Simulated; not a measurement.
# Ge2Sb2Te5: In on a Sb site, part 2 of 3

Aim: put In on a Sb site into a supercell of Ge2Sb2Te5 (P-3m1 host), relax it, and see where its spin, its levels and any extra charge sit.

DFT PBE, scalar-relativistic, plane waves, PAW. The steps go on from the part before.

## (4) The neutral defect

Contents of input.yaml:

```yaml
crystal:
  lattice:
    - [8.588129, 0.0, 0.0]
    - [-4.294064, 7.437538, 0.0]
    - [0.0, 0.0, 17.101346]
  atoms:
    - { symbol: Ge, position: [0.1665835775, 0.3327866975, 0.8989154584] }
    - { symbol: Ge, position: [0.1666076693, 0.8334514382, 0.8988578466] }
    - { symbol: Ge, position: [0.6672697792, 0.3331149387, 0.8974676177] }
    - { symbol: Ge, position: [0.6674825667, 0.833628604, 0.8988968438] }
    - { symbol: Ge, position: [0.3340912712, 0.1668869626, 0.1006824562] }
    - { symbol: Ge, position: [0.333752729, 0.6665687535, 0.098485771] }
    - { symbol: Ge, position: [0.8333363363, 0.1668220133, 0.100696267] }
    - { symbol: Ge, position: [0.8333064655, 0.6661195343, 0.1006958915] }
    - { symbol: In, position: [0.0005435329, -0.0003403172, 0.6836925599], spin: 0.2 }
    - { symbol: Sb, position: [0.0022853572, 0.5009471317, 0.6822542571] }
    - { symbol: Sb, position: [0.4993596865, -0.0019308443, 0.6822120978] }
    - { symbol: Sb, position: [0.4992851271, 0.5008108711, 0.6819539873] }
    - { symbol: Sb, position: [0.0003356211, -6.52597e-05, 0.31538196] }
    - { symbol: Sb, position: [0.0009560768, 0.5003046915, 0.3172513156] }
    - { symbol: Sb, position: [0.4998817082, -0.0007642344, 0.3172318448] }
    - { symbol: Sb, position: [0.4999264719, 0.5002657653, 0.3172009856] }
    - { symbol: Te, position: [0.0004392789, -8.65522e-05, 0.0011800529] }
    - { symbol: Te, position: [0.0008526744, 0.50012154, 0.0001985719] }
    - { symbol: Te, position: [0.5002281284, -0.0005021872, 0.0002094745] }
    - { symbol: Te, position: [0.5002116672, 0.5001303397, 0.000221011] }
    - { symbol: Te, position: [0.3308541809, 0.1650952457, 0.8017083967] }
    - { symbol: Te, position: [0.3337615452, 0.6665622894, 0.8020505928] }
    - { symbol: Te, position: [0.8351879017, 0.1651707098, 0.8018263711] }
    - { symbol: Te, position: [0.8352689963, 0.6694867264, 0.8017578592] }
    - { symbol: Te, position: [0.1674560253, 0.3340694716, 0.1983261139] }
    - { symbol: Te, position: [0.167491055, 0.8328274163, 0.1983061595] }
    - { symbol: Te, position: [0.6670571641, 0.3332582261, 0.1987657241] }
    - { symbol: Te, position: [0.6662617312, 0.8328617903, 0.1983311264] }
    - { symbol: Te, position: [0.1668357695, 0.3329332693, 0.5850961836], spin: 0.2 }
    - { symbol: Te, position: [0.1670309809, 0.8332748013, 0.5850236937], spin: 0.2 }
    - { symbol: Te, position: [0.6671380289, 0.333202736, 0.5825732023] }
    - { symbol: Te, position: [0.6673159706, 0.8334265416, 0.5850944861], spin: 0.2 }
    - { symbol: Te, position: [0.3333323567, 0.1664149457, 0.4166534917] }
    - { symbol: Te, position: [0.3337158405, 0.6665791504, 0.4178185031] }
    - { symbol: Te, position: [0.8339254777, 0.166376065, 0.4166300027] }
    - { symbol: Te, position: [0.8338837348, 0.6669769068, 0.4166528768] }
magnetization:
  spin_polarized: true
basis:
  ecutwfc: 420
  fft_grid_basis: typed
kpoints:
  mp_grid: { grid: [3, 3, 1] }
hamiltonian:
  xc: pbe
  pseudopotentials: { kind: paw }
scf:
  occupations: { method: gaussian, width: 0.05 }
output:
  forces: true
  stress: false
  eigenvalues: true
  bader: true
  write_density: true
  volumetric_format: npy
  populations: true
```

Run with:

```console
$ dft run input.yaml --threads 8 --pin off --max-ram 16384MiB --backend cpu --events-out ev --progress --plain --runs-dir out
```

Output:

```text
Warning: RAYON_NUM_THREADS=8 ignored (pool sized by the plan → 8); use --threads N
Engine: dft, aarch64-unknown-linux-gnu
Pseudopotentials: kind: paw
Pseudopotential: Ge, paw, valence charge 14, recommended cutoff 420 eV (normal), Ge.paw
Pseudopotential: In, paw, valence charge 13, recommended cutoff 420 eV (normal), In.paw
Pseudopotential: Sb, paw, valence charge 15, recommended cutoff 420 eV (normal), Sb.paw
Pseudopotential: Te, paw, valence charge 16, recommended cutoff 420 eV (normal), Te.paw
Functional definition: PBE
  parameter kappa = 0.804
  parameter beta = 0.06672455060314922
  exchange = pbe_x(kappa = kappa, mu = beta*pi^2/3)
  correlation = pbe_c(beta = beta)
Crystal: 36 atoms, lattice volume = 1092.341 Å³
Basis set: ecut = 420 eV, 21351 PW (Γ), exchange–correlation on 120×120×240 points (8 copies of the dense FFT grid, shifted against one another)
Bands: 331, of which v1, the nominal top of the filled ones, is band 275 counted from 1 (274 counted from 0)
Symmetry: 1 space group operations
Space group: P1 (ITA 1), of the structure as read, at distance tolerance 1.0e-4 Å
Magnetic group: BNS 1.1 (UNI 1), of the structure as read, at distance tolerance 1.0e-4 Å
k-points: 5 of 9 (time reversal used)
Non-local potential: Ge, projectors of the file, l = 0: 2, l = 1: 2, l = 2: 3, l = 3: 1
Non-local potential: In, projectors of the file, l = 0: 2, l = 1: 2, l = 2: 2, l = 3: 2
Non-local potential: Sb, projectors of the file, l = 0: 2, l = 1: 2, l = 2: 2, l = 3: 2
Non-local potential: Te, projectors of the file, l = 0: 2, l = 1: 2, l = 2: 2, l = 3: 2
PAW form: soft (Blöchl's): semilocal exchange-correlation on the pseudo side does not see the compensation charge
PAW one-centre angular grid: Ge, 590 points (default); XC on 64 Gauss nodes
PAW one-centre angular grid: In, 590 points (default); XC on 64 Gauss nodes
PAW one-centre angular grid: Sb, 590 points (default); XC on 64 Gauss nodes
PAW one-centre angular grid: Te, 590 points (default); XC on 64 Gauss nodes
Initial density: superposition of atomic densities (chi_scale 0.1, normalization cell)
Starting moments: Σ|m| = 0.8 μB on 4 of 36 sites
Initial wavefunctions: pseudopotential atomic-orbital guess
Functional: x = pbe(κ = 0.804, μ = 0.2195149727645171), c = pbe(β = 0.06672455060314922)
iter 1 solved again at ethr=1.22e-3 eV; its pass at ethr=3.10e-3 eV (dr2=6.71e0 eV) is discarded
SCF iter   1: F=—  HF=-224953.444674 eV  |F-HF|=—  |Δ(HF+E_count)|=         —  Δρ=8.05e-3 (↑8.05e-3 ↓8.00e-3)  dr2=6.77e0  dr2_m=1.02e-1  M=0.000 μB ∫|m|=0.100 μB  β_m=0.30  ethr=1.22e-3  ⟨swp⟩=3.2  Hψ=16272  notcnv=0
preconditioner: auto → Resta (q_TF=auto, 2.433 Å⁻¹)  ε∞=4.3  [insulator: Δε(μ)=0.538 eV  Ē_g=8.704 eV  σ=0.050 eV  W_gap=1.00  n_scr=270 (ndim 8)  ℏωp=15.9 eV  f_vac=0.008  D(μ)=0.00/eV (n_scr^D=0)  ε∞_Penn≈4.3]
spin=Collinear: Resta preconditioning applied to the charge; magnetization (m = ρ↑ − ρ↓) channel mixes plain (no charge-response kernel on spin).
SCF iter   2: F=—  HF=-224952.837166 eV  |F-HF|=—  |Δ(HF+E_count)|=   6.08e-1  Δρ=5.85e-3 (↑5.76e-3 ↓5.85e-3)  dr2=1.90e0  dr2_m=5.05e-2  M=0.000 μB ∫|m|=0.077 μB  β_m=0.30  ethr=1.22e-3  ⟨swp⟩=4.0  Hψ=4103  notcnv=0
SCF iter   3: F=—  HF=-224952.687292 eV  |F-HF|=—  |Δ(HF+E_count)|=   1.50e-1  Δρ=4.22e-3 (↑4.21e-3 ↓4.22e-3)  dr2=8.17e-1  dr2_m=2.52e-2  M=0.000 μB ∫|m|=0.060 μB  β_m=0.30  ethr=3.45e-4  ⟨swp⟩=2.0  Hψ=3876  notcnv=0  defer=423
SCF iter   4: F=—  HF=-224952.646201 eV  |F-HF|=—  |Δ(HF+E_count)|=   4.11e-2  Δρ=1.88e-3 (↑1.85e-3 ↓1.88e-3)  dr2=1.20e-1  dr2_m=1.26e-2  M=0.000 μB ∫|m|=0.047 μB  β_m=0.30  ethr=1.49e-4  ⟨swp⟩=2.2  Hψ=3878  notcnv=0  defer=492
SCF iter   5: F=—  HF=-224952.655224 eV  |F-HF|=—  |Δ(HF+E_count)|=   9.02e-3  Δρ=9.95e-4 (↑9.72e-4 ↓9.95e-4)  dr2=2.27e-2  dr2_m=6.25e-3  M=0.000 μB ∫|m|=0.036 μB  β_m=0.30  ethr=2.19e-5  ⟨swp⟩=2.0  Hψ=3396  notcnv=0  defer=492
SCF iter   6: F=—  HF=-224952.660013 eV  |F-HF|=—  |Δ(HF+E_count)|=   4.79e-3  Δρ=6.33e-4 (↑6.06e-4 ↓6.33e-4)  dr2=5.16e-3  dr2_m=3.12e-3  M=0.000 μB ∫|m|=0.028 μB  β_m=0.30  ethr=4.13e-6  ⟨swp⟩=2.0  Hψ=3090  notcnv=0  defer=492
SCF iter   7: F=—  HF=-224952.661574 eV  |F-HF|=—  |Δ(HF+E_count)|=   1.56e-3  Δρ=4.13e-4 (↑4.13e-4 ↓4.11e-4)  dr2=9.10e-4  dr2_m=1.56e-3  M=0.000 μB ∫|m|=0.022 μB  β_m=0.30  ethr=9.38e-7  ⟨swp⟩=2.0  Hψ=3546  notcnv=0  defer=492
SCF iter   8: F=—  HF=-224952.662027 eV  |F-HF|=—  |Δ(HF+E_count)|=   4.53e-4  Δρ=2.90e-4 (↑2.90e-4 ↓2.85e-4)  dr2=3.23e-4  dr2_m=7.79e-4  M=0.000 μB ∫|m|=0.017 μB  β_m=0.30  ethr=1.65e-7  ⟨swp⟩=2.0  Hψ=3544  notcnv=0  defer=492
Mixer restart at iter 8: flushing history
spin-set hold released at iteration 8 (site moments contracting): the magnetisation degrees of freedom join the quasi-Newton model from the next iteration; the mixer history was flushed
SCF iter   9: F=—  HF=-224952.662186 eV  |F-HF|=—  |Δ(HF+E_count)|=   1.59e-4  Δρ=2.05e-4 (↑2.05e-4 ↓2.04e-4)  dr2=1.88e-4  dr2_m=3.90e-4  M=0.000 μB ∫|m|=0.013 μB  β_m=0.65  ethr=5.88e-8  ⟨swp⟩=2.0  Hψ=2980  notcnv=0  defer=492
SCF iter  10: F=—  HF=-224952.662500 eV  |F-HF|=—  |Δ(HF+E_count)|=   3.14e-4  Δρ=3.50e-5 (↑3.50e-5 ↓2.91e-5)  dr2=1.01e-3  dr2_m=1.43e-6  M=0.000 μB ∫|m|=0.003 μB  β_m=0.49  ethr=3.42e-8  ⟨swp⟩=2.0  Hψ=3793  notcnv=0  defer=492
SCF iter  11: F=—  HF=-224952.662452 eV  |F-HF|=—  |Δ(HF+E_count)|=   4.73e-5  Δρ=1.60e-5 (↑1.60e-5 ↓1.57e-5)  dr2=1.81e-5  dr2_m=5.53e-7  M=0.000 μB ∫|m|=0.003 μB  β_m=0.75  ethr=3.42e-8  ⟨swp⟩=2.0  Hψ=3312  notcnv=0  defer=492
SCF iter  12: F=—  HF=-224952.662352 eV  |F-HF|=—  |Δ(HF+E_count)|=   1.00e-4  Δρ=7.40e-6 (↑7.10e-6 ↓7.40e-6)  dr2=2.07e-5  dr2_m=6.94e-8  M=0.000 μB ∫|m|=0.001 μB  β_m=0.75  ethr=3.28e-9  ⟨swp⟩=2.0  Hψ=4260  notcnv=0  defer=492
SCF iter  13: F=—  HF=-224952.662355 eV  |F-HF|=—  |Δ(HF+E_count)|=   2.66e-6  Δρ=3.87e-6 (↑3.87e-6 ↓3.69e-6)  dr2=6.74e-6  dr2_m=1.43e-8  M=0.000 μB ∫|m|=0.000 μB  β_m=0.69  ethr=3.28e-9  ⟨swp⟩=2.0  Hψ=3385  notcnv=0  defer=492
SCF iter  14: F=—  HF=-224952.662355 eV  |F-HF|=—  |Δ(HF+E_count)|=   5.86e-7  Δρ=1.34e-6 (↑1.34e-6 ↓1.27e-6)  dr2=5.66e-7  dr2_m=1.35e-9  M=0.000 μB ∫|m|=0.000 μB  β_m=0.72  ethr=1.23e-9  ⟨swp⟩=2.0  Hψ=3382  notcnv=0  defer=492
SCF iter  15: F=-224952.662355 eV  HF=-224952.662355 eV  |F-HF|=3.73e-9  |Δ(HF+E_count)|=   1.19e-7  Δρ=4.72e-7 (↑4.72e-7 ↓4.44e-7)  dr2=2.43e-8  dr2_m=4.43e-10  M=0.000 μB ∫|m|=0.000 μB  ethr=1.82e-11  ⟨swp⟩=10.5  Hψ=15689  notcnv=0
SCF 1 converged in 15 iterations: F = -224952.662355 eV  dr2 = 2.43e-8
WARN: the starting moments were not kept: the SCF closed with an absolute magnetisation of 7.6e-5 μB, where they sum to 0.8 μB in size (4 sites). That is at most 0.1 of that sum. Measured as dr2_m measures the in/out step, that magnetisation stands 7.5e-11 eV from none, at or under the dr2_threshold of 1.0e-7 eV: it is no larger than a step whose dr2_m would equal this threshold. The system may hold no moment; this SCF shows only that its start led to no more than that. To try another start: raise the starting moments (crystal.atoms[].spin, magnetization.per_species, magnetization.initial_magnetization, or on a non-collinear deck that types none of these the spinor_matrix: blocks that start its atoms; where the total moment is fixed, keep their sum and leave initial_magnetization as it is; typed ones take the place of any that the run laid by itself, positive ones on a crystal's lanthanoids without a Hubbard term where scf.initial_density.shell_occupations: [] is typed) or, if the notice of its spin-set hold's release reads "site moments contracting" or "site moments show no strong build", lengthen the hold (scf.mixing.spin_hold: { on: { confirm: 4 } }). Each may lead to a state that holds a moment. A second SCF, from the converged charge density, with the starting moments and any scf.initial_density.shell_occupations laid on it anew, would have followed, and was not run: the deck does not ask for one (magnetization.retry_lost_moments is false, the default). To let it run, set magnetization.retry_lost_moments: true and run the deck again, where that key's refused combinations let it; where memory then withholds it, that run's warning says so.
SCF converged after 15 iterations
Magnetization: 0.0000 μB (275.0000 up, 275.0000 down)
Absolute magnetization: 0.0001 μB (∫|ρ↑−ρ↓|, with the PAW one-centre terms)
Spin contamination: 0.0000 ħ² per cell (⟨S²⟩ above its minimum at these occupations)
Per-site moments (μB) at R_I (Å): [(2.9920182806083734e-7, 1.22590448799035), (2.944105477161861e-7, 1.2257984554339836), (5.957440638533565e-8, 1.2316504308035012), (2.95914905541781e-7, 1.2262040674188803), (7.825064632556586e-8, 1.2338033687838936), (1.160413010487435e-7, 1.234347699038236), (8.085282918520275e-8, 1.2331123728522817), (7.918540428646321e-8, 1.233484650514479), (-1.3810001483736373e-6, 1.2358874261509196), (3.303500372670936e-6, 1.2288251997782795), (3.305622771584745e-6, 1.2286611879918596), (3.3092133791842423e-6, 1.2276732465473443), (6.372330157092482e-8, 1.2461725168257418), (2.881700253579422e-7, 1.2410128663563875), (2.866768007044568e-7, 1.2410526673167326), (2.943173402784631e-7, 1.2414853011299338), (4.153462018813602e-7, 1.241180683738887), (5.010215941762905e-7, 1.2344435091433124), (5.096020217210929e-7, 1.2344739257175141), (5.061001890645573e-7, 1.234347699038236), (1.589797997273436e-6, 1.2267676099522595), (2.4733628026288175e-7, 1.230857529262988), (1.585368681180706e-6, 1.22590448799035), (1.5946756019447116e-6, 1.2257984554339836), (1.81857675720721e-7, 1.2342349848154042), (1.775902435887311e-7, 1.2347726755645), (3.048861443613963e-7, 1.2331123728522817), (1.8362932620013316e-7, 1.2341232413396035), (-7.172352927237336e-6, 1.2276732465473443), (-7.19124151071256e-6, 1.2286611879918596), (3.8135361244345323e-7, 1.2452787085621069), (-7.179043532264167e-6, 1.2281050471187305), (-1.2564238003125166e-7, 1.2410526673167326), (-7.949794961995502e-9, 1.2428037889391104), (-1.165411918220035e-7, 1.2413875643247523), (-1.2341685588775356e-7, 1.2410128663563875)]
Free energy (F): -224952.662355 eV
Harris-Foulkes:  -224952.662355 eV  (|F-HF|=3.73e-9)
Internal energy: -224952.662355 eV  (E = F + TS)
E sigma→0 (E₀):  -224952.662355 eV
Fermi energy:    8.991418 eV
--- Per-component energies (eV) ---
  E_band       = -7638.542697
  E_kinetic    = 6157.099895
  E_local      = -59173.645301  (includes V_loc(G=0)·N_el)
  E_nonlocal   = -0.728330
  E_hartree    = 31254.473836
  E_xc         = -4266.250332
  E_vxc        = -3358.723613  (∫ρ·V_xc dr)
  E_paw        = -145535.920754  (= ΣΔE_a)
  E_vpaw       = -13771.485453  (= ΣTr[D̂ρ^β])
  E_aug_tail   = -0.001317  (compensation charges beyond the density's cutoff)
  E_ewald      = -53387.690051
  E_smearing   = -0.000000  (= −TS)
  E_closure    = -0.000000  (closes the sum)
  Σ components = -224952.662355   (vs F -224952.662355, Δ=0.00e0)
--- Forces (eV/Å), atoms counted from 1 ---
  atom   1  Ge     0.00397910    -0.00609591    -0.01702066
  atom   2  Ge    -0.00512087     0.00480935    -0.02038149
  atom   3  Ge    -0.00531365     0.00083183    -0.01632533
  atom   4  Ge     0.00576992     0.00041290    -0.01511102
  atom   5  Ge    -0.00703037    -0.00350902    -0.00218278
  atom   6  Ge     0.00045281    -0.00045180    -0.04928350
  atom   7  Ge     0.00570348    -0.00389051    -0.00402558
  atom   8  Ge    -0.00071528     0.00764956    -0.00257735
  atom   9  In    -0.00314286     0.00192491     0.01153645
  atom  10  Sb     0.00491451     0.00212967    -0.01863890
  atom  11  Sb     0.00061842    -0.00692438    -0.01704236
  atom  12  Sb    -0.00316169     0.00352041    -0.00813466
  atom  13  Sb     0.00096875    -0.00044413    -0.03222747
  atom  14  Sb    -0.00052509    -0.00080584     0.00106490
  atom  15  Sb     0.00088230     0.00155015     0.00218974
  atom  16  Sb     0.00181526    -0.00076202     0.00332973
  atom  17  Te    -0.00083235     0.00017873     0.01169949
  atom  18  Te     0.00871142     0.00408616     0.01594342
  atom  19  Te     0.00140726    -0.00941611     0.01507048
  atom  20  Te    -0.00831709     0.00529035     0.01338655
  atom  21  Te    -0.00330834    -0.00035121     0.02141391
  atom  22  Te     0.00003114     0.00029539     0.00857841
  atom  23  Te     0.00355570    -0.00238129     0.01226233
  atom  24  Te    -0.00236565     0.00225783     0.01762685
  atom  25  Te     0.00066421    -0.01571059     0.01154675
  atom  26  Te    -0.01415227     0.00821696     0.01267879
  atom  27  Te     0.00028394    -0.00006579     0.00717155
  atom  28  Te     0.01387137     0.00754498     0.01102171
  atom  29  Te    -0.00114627     0.00468064     0.00032796
  atom  30  Te     0.00669531    -0.00374555     0.00417676
  atom  31  Te     0.00047554     0.00038039     0.00239478
  atom  32  Te    -0.00383952    -0.00143164     0.00001845
  atom  33  Te     0.00503841     0.00336353     0.00652738
  atom  34  Te     0.00003333     0.00001874    -0.00061092
  atom  35  Te    -0.00611034     0.00291662     0.00707750
  atom  36  Te    -0.00079033    -0.00607364     0.00646140
  max |Σ_I F_I| component: 5.67e-5 eV/Å
--- Band table (eV; the first three rows and the last of 10) ---
[... 4 lines left out ...]
--- Löwdin populations: 36 sites ---
  site symbol       q [e]    m [muB]
     0     Ge     14.0599     0.0000
     1     Ge     14.0601     0.0000
     2     Ge     14.0755    -0.0000
     3     Ge     14.0599     0.0000
     4     Ge     14.0615     0.0000
     5     Ge     14.0659     0.0000
     6     Ge     14.0615     0.0000
     7     Ge     14.0615     0.0000
     8     In     13.0856    -0.0000
     9     Sb     14.7066     0.0000
    10     Sb     14.7066     0.0000
    11     Sb     14.7068     0.0000
    12     Sb     14.7193     0.0000
    13     Sb     14.7213     0.0000
    14     Sb     14.7212     0.0000
    15     Sb     14.7212     0.0000
    16     Te     15.9041     0.0000
    17     Te     15.8973     0.0000
    18     Te     15.8976     0.0000
    19     Te     15.8980     0.0000
    20     Te     15.9810     0.0000
    21     Te     16.0153     0.0000
    22     Te     15.9795     0.0000
    23     Te     15.9803     0.0000
    24     Te     16.0270     0.0000
    25     Te     16.0274     0.0000
    26     Te     16.0231     0.0000
    27     Te     16.0268     0.0000
    28     Te     16.0420    -0.0000
    29     Te     16.0419    -0.0000
    30     Te     16.0740     0.0000
    31     Te     16.0424    -0.0000
    32     Te     16.0791    -0.0000
    33     Te     16.0618     0.0000
    34     Te     16.0793    -0.0000
    35     Te     16.0792    -0.0000
  spilling = 0.002270 (of n_electrons = 550.000000)
--- Bader charges: 36 sites ---
  site symbol  charge [e]  shift [e]    m [muB]
     0     Ge      0.4194     0.0000     0.0000
     1     Ge      0.4195     0.0000     0.0000
     2     Ge      0.4044     0.0000     0.0000
     3     Ge      0.4194     0.0000     0.0000
     4     Ge      0.4190     0.0000     0.0000
     5     Ge      0.4161     0.0000     0.0000
     6     Ge      0.4190     0.0000     0.0000
     7     Ge      0.4189     0.0000     0.0000
     8     In      0.6778     0.0000     0.0000
     9     Sb      0.5390     0.0000     0.0000
    10     Sb      0.5390     0.0000     0.0000
    11     Sb      0.5387     0.0000     0.0000
    12     Sb      0.5392     0.0000     0.0000
    13     Sb      0.5355     0.0000     0.0000
    14     Sb      0.5356     0.0000     0.0000
    15     Sb      0.5356     0.0000     0.0000
    16     Te     -0.4219     0.0000     0.0000
    17     Te     -0.4144     0.0000     0.0000
    18     Te     -0.4144     0.0000     0.0000
    19     Te     -0.4145     0.0000     0.0000
    20     Te     -0.4601     0.0000     0.0000
    21     Te     -0.4299     0.0000     0.0000
    22     Te     -0.4597     0.0000     0.0000
    23     Te     -0.4600     0.0000     0.0000
    24     Te     -0.4350     0.0000     0.0000
    25     Te     -0.4351     0.0000     0.0000
    26     Te     -0.4318     0.0000     0.0000
    27     Te     -0.4350     0.0000     0.0000
    28     Te     -0.3513     0.0000     0.0000
    29     Te     -0.3512     0.0000     0.0000
    30     Te     -0.3014     0.0000     0.0000
    31     Te     -0.3516     0.0000     0.0000
    32     Te     -0.3074     0.0000     0.0000
    33     Te     -0.2862     0.0000     0.0000
    34     Te     -0.3076     0.0000     0.0000
    35     Te     -0.3075     0.0000     0.0000
  estimated error of the sums over rays = 5.1e-4 e
```

It took 3.4 min on 8 threads of Arm Neoverse V1, shared host; peak memory 12 GiB.

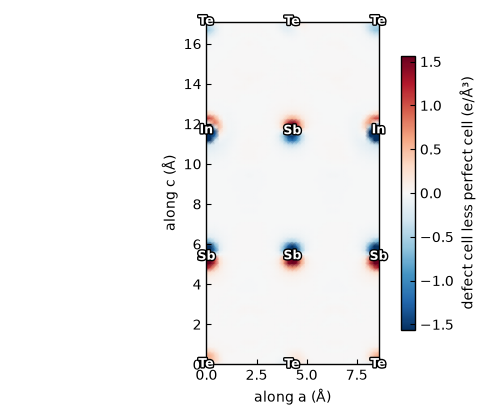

Density of the defect cell less that of the perfect one in a lattice plane of the grid's cell (edges 8.59 and 17.10 Å, at 0.998 of the third edge), which holds In and Sb and Te; moved atoms show as pairs of gain and loss.

(Part 2 of 3 ends here.)
